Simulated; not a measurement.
# La2O3 (P-3m1): ε∞ across the axis, mean against strain, fitted and tested on a withheld row

System: La2O3 (P-3m1), 3 O and 2 La in the cell. From the study “La2O3 (P-3m1) under biaxial strain in the (0001) plane, that of a and b”.

Method: DFT LDA, scalar-relativistic, plane waves, PAW; PAW set soft_1. Settings shared by all rows: cutoff 420 eV, 9×9×4 k-mesh. Spin-orbit coupling is left out, which can matter for the heavy elements here. The PAW files were made for PBE; the program adapts parts of them to the functional of the run, but their partial waves stay those of PBE, an approximation that was not tested in this session. Only the zone centre was solved, so an instability at another wavevector cannot show here.

Stress is positive in compression; energies are extrapolated to zero smearing, and E0 is that at rest; the axis is the normal of the plane; the edges not held and the atoms are relaxed in each cell.

The table, with one value held back:

| strain (%) | ε∞ across the axis, mean |
| --- | --- |
| -4 | 4.9575 |
| -3 | 4.9400 |
| -2 | 4.9285 |
| -1 | 4.9211 |
| 0 | 4.9189 |
| 1 | ? |
| 2 | 4.9304 |
| 3 | 4.9445 |
| 4 | 4.9636 |

Q: Choose a law, fit it, and give the withheld ε∞ across the axis, mean (strain = 1 %).

**Law.** No simple law fixes how ε∞ follows the strain; it is smooth while the state stays the same, so a cubic is fitted. In symbols, ε∞ = c0 + c1 x + c2 x² + c3 x³, x in %.

**Fit.** Least squares on 8 rows gives c0 = 4.91898, c1 = 5.1200e-4, c2 = 0.0025958 and c3 = 1.6934e-5.

| strain (%) | computed | fit | computed − fit |
| --- | --- | --- | --- |
| -4 | 4.9575 | 4.95738 | 0.00012 |
| -3 | 4.9400 | 4.94035 | -0.00035 |
| -2 | 4.9285 | 4.92820 | 0.00030 |
| -1 | 4.9211 | 4.92105 | 0.00005 |
| 0 | 4.9189 | 4.91898 | -0.00008 |
| 2 | 4.9304 | 4.93052 | -0.00012 |
| 3 | 4.9445 | 4.94434 | 0.00016 |
| 4 | 4.9636 | 4.96364 | -0.00004 |

At zero strain ε∞ changes by 0.0104 % for each percent of strain.

**Prediction.** At strain = 1 % the law predicts 4.92210. The computed value is 4.9219, 0.00020 below the prediction (under 0.1 % of it). The row lies between fitted rows, so this is an interpolation. The miss is about equal to the rms residual of the fit, 0.00019.

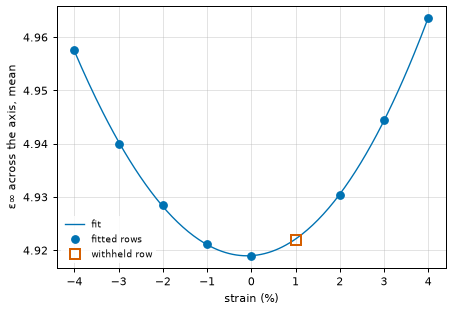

The rows, the fitted law and the withheld row.

Wall times in the study that this comes from, which may hold more runs than are used here (LDA, La2O3, 5 atoms, k-mesh 9×9×4, cutoff 420 eV), all on 8 threads of Arm Neoverse N1, shared host:

| run | runs | wall time |
| --- | --- | --- |
| cell relaxation | 10 | 6.9 to 19 s each |
| DFPT phonons | 9 | 65 s to 1.7 min each |

[Hosts, paths, dates, database ids (printed as entryN), source tags and the programs' standing remarks are cut or masked in the printed files.]
